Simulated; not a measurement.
# A test for a periodic distortion in a T-TaSe2 monolayer in a cell of 4 units, part 3 of 4

Aim: test whether a periodic distortion survives relaxation in a T-TaSe2 monolayer in a cell of 4 units, and see what it does to the bands. Spin–orbit coupling is left out of the bands unless a step names it.

DFT, PBEsol, plane-wave PAW, default files, scalar-relativistic.

So far, work function, upper face (eV): step 2 (the plain sheet) 4.69; step 3 (relaxation) 4.67.

## (4) Effective bands

The supercell folds the bands of 4 small cells together. Projecting each state on the small cell's wave vectors undoes that and gives the initial-state part of what angle-resolved photoemission maps, without matrix elements.

The input, input.yaml:

```yaml
crystal:
  lattice:
    - [6.874, 0.0, 0.0]
    - [-3.437, 5.953058626, 0.0]
    - [0.0, 0.0, 18.2016666666]
  atoms:
    - { symbol: Se, position: [0.1664676771, 0.3351701784, 0.5900986485] }
    - { symbol: Se, position: [0.666480364, 0.8351646573, 0.5900996657] }
    - { symbol: Se, position: [0.6664652945, 0.3351588301, 0.5900979707] }
    - { symbol: Se, position: [0.1664748538, 0.8351755804, 0.5900992756] }
    - { symbol: Ta, position: [0.3331447356, 0.6685088799, 0.4993086994] }
    - { symbol: Ta, position: [0.8331403531, 0.1685027328, 0.4993059932] }
    - { symbol: Ta, position: [0.8331419815, 0.6685040378, 0.4993061769] }
    - { symbol: Ta, position: [0.3331396637, 0.1685070592, 0.499305727] }
    - { symbol: Se, position: [0.4998063926, 0.501843448, 0.408515099] }
    - { symbol: Se, position: [-0.0001992129, 0.0018275182, 0.408513606] }
    - { symbol: Se, position: [0.4997996653, 0.0018365049, 0.4085143716] }
    - { symbol: Se, position: [-0.0001831783, 0.501835033, 0.4085148363] }
kpoints:
  mp_grid: { grid: [12, 12, 1] }
scf:
  occupations: { method: fermi_dirac, width: 0.02 }
  n_extra_bands: 16
hamiltonian:
  xc: pbesol
  pseudopotentials: { kind: paw }
output:
  forces: true
  write_potential: true
  volumetric_format: []
  dos:
    projected: true
    de: 0.05
    e_range: [-30, 12]
    method: { smearing: { sigma: 0.15, scheme: gaussian } }
  eigenstates:
    kpoints:
      - [-0.33333333, -0.33333333, 0.0]
      - [-0.375, -0.375, 0.0]
      - [-0.41666667, -0.41666667, 0.0]
      - [-0.45833333, -0.45833333, 0.0]
      - [0.5, 0.5, 0.0]
      - [0.45833333, 0.45833333, 0.0]
      # [... 29 more points ...]
      - [-0.25, 0.5, 0.0]
      - [-0.29166667, -0.41666667, 0.0]
    e_range: [-4.0, 2.5]
    unfold: { supercell_matrix: [[2, 0, 0], [0, 2, 0], [0, 0, 1]] }
```

Started as:

```
$ dft run input.yaml --threads 4 --pin off --max-ram 14336MiB --backend cpu --events-out ev --progress --plain --runs-dir out
```

Numbers of over 12 decimals in the logs are rounded to 6 here.

The program printed:

```text
Warning: the structure is left as typed, atoms and lattice, because the structure lies near a more symmetric one, of 48 operations (crystal.symmetry.tolerance = 1.0e-5, fractional), and moving it onto that would take the farthest atom 1.34 tolerances from where it was typed and change squared lengths in the lattice by 0.00 tolerances, while neither is ever moved by the tolerance or more. A smaller group is found at the tolerance itself, but the structure as moved onto that would lie within a tolerance of the larger one: written back into a deck it would be moved again, so that move is not made either. [rest of the remark cut]
[...]
Crystal: 12 atoms, lattice volume = 744.836 Å³
Basis set: ecut = 420 eV, 14533 PW (Γ), exchange–correlation on 96×96×250 points (8 copies of the dense FFT grid, shifted against one another)
Bands: 106, of which v1, the nominal top of the filled ones, is band 90 counted from 1 (89 counted from 0)
Symmetry: 1 space group operations
[...]
k-points: 74 of 144 (time reversal used)
[...]
SCF iter   1: F=—  HF=-82629.124572 eV  |F-HF|=—  |Δ(HF+E_count)|=         —  Δρ=2.06e-3  dr2=8.71e-2  ethr=1.77e-3  ⟨swp⟩=7.8  Hψ=28091  notcnv=0  defer=191
[...]
SCF iter   7: F=-82629.109477 eV  HF=-82629.109477 eV  |F-HF|=1.15e-7  |Δ(HF+E_count)|=   4.71e-7  Δρ=1.65e-6  dr2=1.79e-8  ethr=5.56e-11  ⟨swp⟩=17.9  Hψ=66874  notcnv=0
SCF 1 converged in 7 iterations: F = -82629.109477 eV  dr2 = 1.79e-8
[...]
WARN: The output density's exchange-correlation potential varies sharply where the density is thin. Do not read a vacuum level from v_tot or v_xc, or from such a field of the output density. On a cell that repeats whose density bears no net charge and no dipole along the vacuum's axis use v_es (v_loc + v_h of the components); under efield.dipole_correction with no amplitude use v_es + v_field, which holds any externa [...]
SCF converged after 7 iterations
Free energy (F): -82629.109477 eV
[...]
Internal energy: -82629.099228 eV  (E = F + TS)
E sigma→0 (E₀):  -82629.104353 eV
Entropy (-TS):   -0.010248 eV (-0.854 meV/atom)
Fermi energy:    1.091698 eV
[...]
--- Forces (eV/Å), atoms counted from 1 ---
  atom   1  Se     0.00019878     0.00001823    -0.00087959
  atom   2  Se    -0.00031344     0.00023310    -0.00096352
  atom   3  Se     0.00014016     0.00043775    -0.00093362
  atom   4  Se     0.00000847    -0.00017249    -0.00098198
  atom   5  Ta    -0.00010066    -0.00012912     0.00002373
  atom   6  Ta    -0.00010452    -0.00014745    -0.00007240
  atom   7  Ta     0.00015048    -0.00033687     0.00009706
  atom   8  Ta    -0.00006900    -0.00014390     0.00000585
  atom   9  Se     0.00019376    -0.00021535     0.00083065
  atom  10  Se     0.00003169     0.00033976     0.00092927
  atom  11  Se     0.00030445     0.00009688     0.00095501
  atom  12  Se    -0.00044084     0.00002085     0.00098712
  max |Σ_I F_I| component: 2.43e-6 eV/Å
--- Band table (eV; the first three rows and the last of 74) ---
  k-point 0: bands = [... 86 lower, -0.0742, -0.0742, -0.0742, 1.1441, 1.1441, 1.1733, 1.3233, 1.3233, ... 12 higher]
  k-point 1: bands = [... 86 lower, -0.0566, 0.2336, 0.2337, 0.6879, 0.8659, 1.2066, 1.5929, 1.6001, ... 12 higher]
  k-point 2: bands = [... 86 lower, -0.0073, 0.0660, 0.5302, 0.5987, 0.5988, 1.1667, 1.8423, 1.9306, ... 12 higher]
  k-point 73: bands = [... 86 lower, -0.3388, -0.3387, 0.5322, 0.5323, 1.9710, 1.9710, 2.0920, 2.0921, ... 12 higher]
```

The job ended after 11 min (4 threads of Arm Neoverse N1, shared host; peak memory 4.7 GiB; 43 min of CPU time).

This step gave:

* free energy: -82629.1095 eV
* energy at zero smearing: -82629.1044 eV
* smearing term TS: 0.01025 eV
* Fermi energy: 1.092 eV
* DOS at the Fermi level: 7.463 states/eV/cell
* work function, upper face: 4.691 eV
* work function, lower face: 4.691 eV

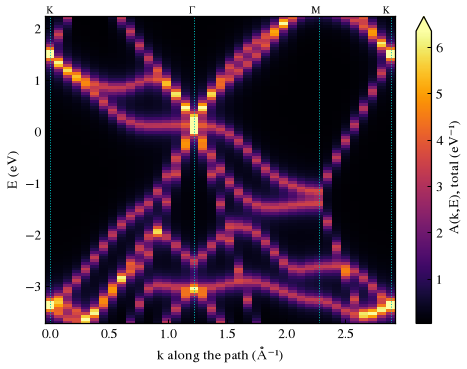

A(k,E), total over k along the path and E. Zero: Fermi level.

Peaks of A(k,E) at the labelled points: for each region the eleven nearest the zero at most, each over 6 % of that point's highest, and the highest may be left out; weight and spread sum the levels within three half widths or 0.3 eV, so near peaks share levels. Peaks of the spectral function:

```csv
point,weight on,E (eV),A (1/eV),weight near the peak,rms spread of levels (eV)
K,total,-3.38,9.422,3,0.011
K,total,1.5,9.535,3,0.004
Γ,total,-3.06,6.483,2,0
Γ,total,-2.52,3.414,1,0
Γ,total,0.08,11.04,5,0.084
Γ,total,0.2,9.126,5,0.084
M,total,-3.28,3.274,1,0
M,total,-2.64,3.27,1,0
M,total,-1.4,3.694,2,0.12
M,total,-1.18,3.666,2,0.12
```

The DOS has structure finer than the step of the table below, so its rows give means over 2 eV, whole bins alone (the curve runs from -16.6 to 3.48 eV). Peaks (eV: height): total -13.2: 17.9, -4.8: 18.2, -4.0: 13.4, -3.5: 15.5; Se 4p -4.8: 13.8, -4.0: 8.38, -3.5: 10.3, -2.6: 11.2; Ta 5d -3.0: 5.04, 0.1: 5.51, 2.7: 8.09, 3.3: 5.55; Se 4s -13.2: 14.6; Ta 6s -14.4: 0.700, -5.6: 0.858, -4.0: 0.190, 2.7: 0.585.

* holds the states left over by the projection beside any projected weight of its own. The DOS by E, zero at the Fermi level; means over each step; values in states/eV/cell:

```csv
E (eV),total,Se 4p,Ta 5d,Se 4s,Ta 6s,Ta 6p*
-14,5.98,0.128,0.510,4.78,0.516,0.0351
-12,2.02,0.0267,0.154,1.80,0.0222,0.0158
-10,0,0,0,0,0,0
-8,0,0,0,0,0,0
-6,4.24,2.54,0.945,0.217,0.482,0.0548
-4,11.6,7.67,3.29,0.281,0.153,0.205
-2,7.94,5.93,1.65,0.143,0.0481,0.171
0,4.98,1.75,3.06,0.0298,0.0280,0.110
2,7.38,1.52,5.45,0.0251,0.204,0.186
```

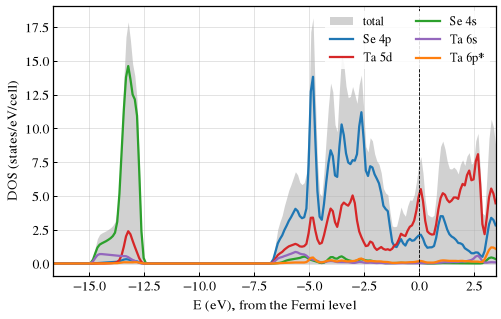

DOS, plotted against E.

This run's widths, added to any smearing of the DOS itself: Gaussian 0.15 eV, Lorentzian 0.2 eV plus 0.08 an eV of depth. The intensity by binding energy, zero at the Fermi level; values in % of the maximum within 13 eV:

```csv
binding energy (eV),21.2 eV,100 eV,600 eV,1486.7 eV,9251.7 eV
0.0,33.9,36.3,27.1,32.0,18.1
2.5,79.4,75.0,86.0,80.5,43.7
5.0,67.3,67.1,72.8,69.8,41.2
7.5,3.92,5.53,5.18,5.13,4.11
10.0,0.946,5.71,4.14,4.23,5.53
12.5,-,61.3,40.6,42.0,63.2
15.0,-,19.6,13.2,13.6,21.1
```

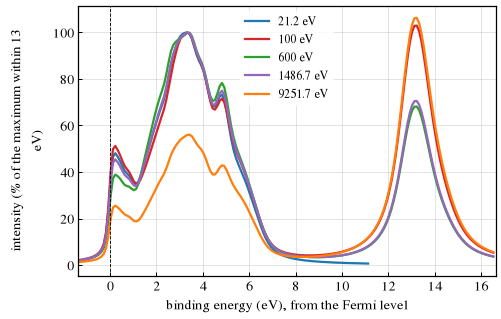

Intensity against binding energy.

Maxima picked by a test of local sharpness, so broad peaks and shoulders can be missing; peaks within 0.45 eV of a curve's cut are left out. Valence peaks, by row:

```csv
photon energy (eV),binding energy (eV),height (% of the maximum within 13 eV),main shell,its share (%)
21.2,4.8,73.39,Se 4p,62.21
21.2,3.3,100,Se 4p,52.34
21.2,0.2,48.26,Ta 5d,74.85
100,13.2,103.2,Se 4s,89.77
100,4.8,71.6,Se 4p,48.31
100,3.35,100,Ta 5d,53.85
100,0.2,51.49,Ta 5d,80.11
600,13.2,68.32,Se 4s,89.76
600,4.8,78.29,Se 4p,72.45
600,3.4,100,Se 4p,65.67
600,0.2,38.91,Ta 5d,59.53
1487,13.2,70.72,Se 4s,87.29
1487,4.8,75,Se 4p,61.35
1487,3.35,100,Se 4p,53.06
1487,0.2,45.56,Ta 5d,71.54
9252,13.2,106.5,Se 4s,93.86
9252,4.85,42.98,Se 4p,48.75
9252,3.4,56.14,Se 4p,43.25
9252,0.2,25.63,Ta 5d,72.81
```

From the Fermi level. Planar mean, electrostatic potential against z:

```csv
z (Å),"planar mean, electrostatic potential (eV)"
0,4.69
2,4.69
4,4.69
6,4.05
8,-5.66
10,-6.16
12,3.58
14,4.69
16,4.69
18,4.69
```

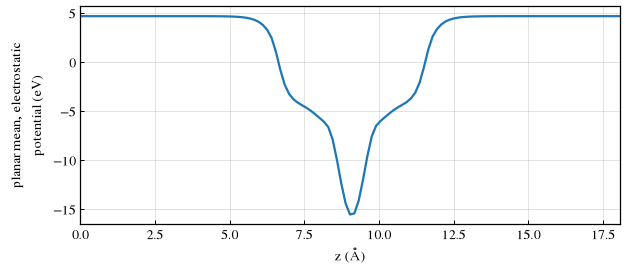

Planar mean, electrostatic potential against z.

Shapes are the site's partial DOS without matrix elements, which overweights lines from ligand s bands. Intensity against emission energy less the core level's binding energy, zero at the Fermi level; read off at these points; values in % of the unpolarised maximum:

```csv
emission energy less the core level's binding energy (eV),Se K-beta valence,"Se K-beta valence, E along x","Se K-beta valence, E along y","Se K-beta valence, E along z",Se L3-N1,Ta L-beta5
-16.0,2.23,2.22,2.22,2.27,15.6,10.7
-15.0,2.86,2.84,2.84,2.88,33.5,13.6
-14.0,3.66,3.67,3.67,3.65,73.0,16.9
-13.0,4.33,4.33,4.33,4.33,97.3,19.1
-12.0,4.85,4.84,4.84,4.88,48.2,19.9
-11.0,5.83,5.83,5.83,5.82,20.4,20.7
-10.0,7.66,7.70,7.70,7.58,10.7,23.0
-9.0,10.9,11.1,11.1,10.7,6.71,27.9
-8.0,17.1,17.5,17.5,16.4,4.90,36.3
-7.0,29.8,30.7,30.7,27.9,4.60,49.3
-6.0,52.1,53.2,53.2,50.0,6.74,66.4
-5.0,78.0,77.4,77.4,79.2,8.03,84.2
-4.0,95.1,90.3,90.3,105,8.21,97.1
-3.3,99.9,94.7,94.7,110,7.99,100.0
-3.2,100.0,94.8,94.8,110,7.78,99.9
-3.0,99.3,94.2,94.2,110,7.34,99.5
-2.0,83.1,79.2,79.2,90.7,4.87,91.9
-1.0,54.6,54.2,54.2,55.4,2.67,79.6
0.0,32.2,31.9,31.9,32.4,1.68,64.1
1.0,17.9,17.6,17.6,18.4,1.01,47.1
```

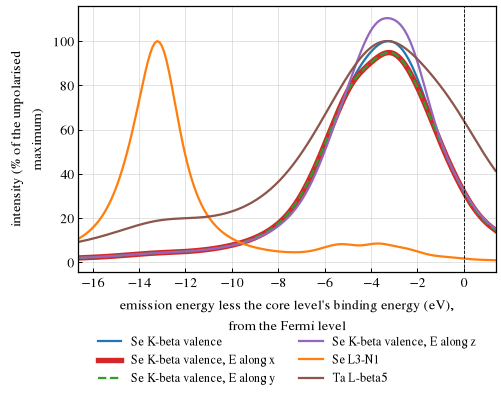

Intensity, plotted against emission energy less the core level's binding energy.

Shapes are the site's partial DOS without matrix elements, which overweights lines from ligand s bands. Emission peaks, by row:

```csv
line,energy (eV),height (%)
Se K-beta valence,-3.25,100
"Se K-beta valence, E along x",-3.25,94.8
"Se K-beta valence, E along y",-3.25,94.8
"Se K-beta valence, E along z",-3.3,110.4
Se L3-N1,-13.2,100
Se L3-N1,-3.7,8.46
Ta L-beta5,-3.3,100
```

Table of broadened DOS, unweighted empty DOS by E, zero at the Fermi level; read off at these points:

```csv
E (eV),"broadened DOS, unweighted empty DOS (states/eV/cell)"
-0.93,6.3e-5
-0.72,0.00281
-0.53,0.0549
-0.23,1.06
-0.03,2.99
0.17,4.46
0.38,4.42
0.68,4.90
0.88,6.52
1.07,7.69
1.18,7.81
1.27,7.69
1.57,7.14
1.77,7.16
1.98,7.41
2.17,7.69
2.48,7.90
2.67,7.37
2.88,6.52
```

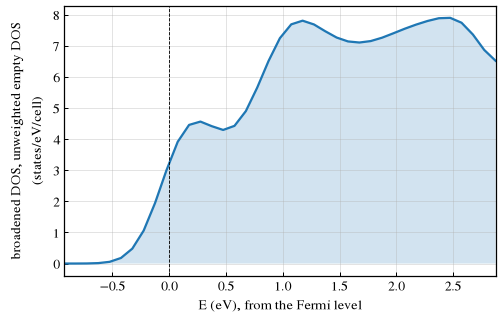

Broadened DOS, unweighted empty DOS against E.

The spectra weight each projected shell by its atomic cross section (Dirac–Hartree–Slater) and angular factor, for unpolarised light with the analyser at 90° from the beam. Broadening, on top of any smearing of the DOS itself: a Gaussian of 0.15 eV and a Lorentzian of 0.2 eV plus 0.08 times the binding energy (full widths), Fermi edge at 20 K. Each atom is damped by exp[−depth/(λ cos θ)], θ = 0° from the normal, λ from the universal curve. The files freeze Ta 4f, so the spectra stop above those lines. Curves are cut 10 eV under the photon energy, above any shell that the free atom's threshold puts out of reach, or at the lower edge of the window: 11.2 eV at 21.2 eV, 16.6 eV at 100 eV, 16.6 eV at 600 eV, 16.6 eV at 1486.7 eV and 16.6 eV at 9251.7 eV. A star in tables and legends marks shells that hold the states left over by the projection (1.0 % of the filled ones), a stand-in for orbitals that the files don't project on. Dipole terms alone, which is rough above 3 keV; no background, satellites or final-state effects.

How the area divides among the shells (%):

```csv
shell,21.2 eV,100 eV,600 eV,1486.7 eV,9251.7 eV
Se 4s,0.0,37.4,27.8,27.9,53.7
Se 4p,55.3,26.7,49.2,39.9,21.6
Ta 6s,0.0,0.7,0.8,1.0,3.2
Ta 5d,44.6,35.1,22.1,31.1,21.1
```

Cross sections used, in Mb an electron:

```csv
shell,21.2 eV,100 eV,600 eV,1486.7 eV,9251.7 eV
Se 4s,-,0.065,0.0052,0.0011,2.4e-5
Se 4p,2.0,0.027,0.0041,6.9e-4,4.9e-6
Ta 6s,0.025,0.0085,9.1e-4,2.3e-4,8.5e-6
Ta 5d,5.2,0.059,0.0046,0.0012,1.0e-5
```

States with weight above 0.08 nearest the zero at K of the zone, within the window kept, -4.0 to 2.5 eV (levels that the program groups as degenerate share a row):

```csv
E (eV),"weight, total"
-3.39,1.00
-3.37,2.00
1.49,1.00
1.50,2.00
```

States with weight above 0.08 nearest the zero at Γ of the zone, within the window kept, -4.0 to 2.5 eV (levels that the program groups as degenerate share a row):

```csv
E (eV),"weight, total"
-3.06,1.00
-3.06,1.00
-2.52,1.00
0.05,1.00
0.05,1.00
0.08,1.00
0.23,1.00
0.23,1.00
```

States with weight above 0.08 nearest the zero at M of the zone, within the window kept, -4.0 to 2.5 eV (levels that the program groups as degenerate share a row):

```csv
E (eV),"weight, total"
-3.28,0.31
-3.28,0.67
-2.63,0.94
-1.41,0.25
-1.41,0.75
-1.17,0.97
2.38,1.00
```

The largest force component on a free atom is 0.001 eV/Å, so the atoms are at rest for these settings too. At the Fermi level the DOS is 7.46 states/eV a cell, and on the broadened curves Ta 5d holds 69 % of the total there.

(Part 3 of 4 ends here.)

[Logs are printed without paths, hosts, clocks, repeated set-up lines and the standing remarks that a program may print on its own settings, such as how far it seeks lower states.]

[Hosts, paths, dates, database ids (printed as entryN), source tags and the programs' standing remarks are cut or masked in the printed files.]

[Maps of the electrostatic potential energy from the program leave out the sawtooth potential of an applied field or a dipole correction, so their vacuum need not be flat; work functions include it.]
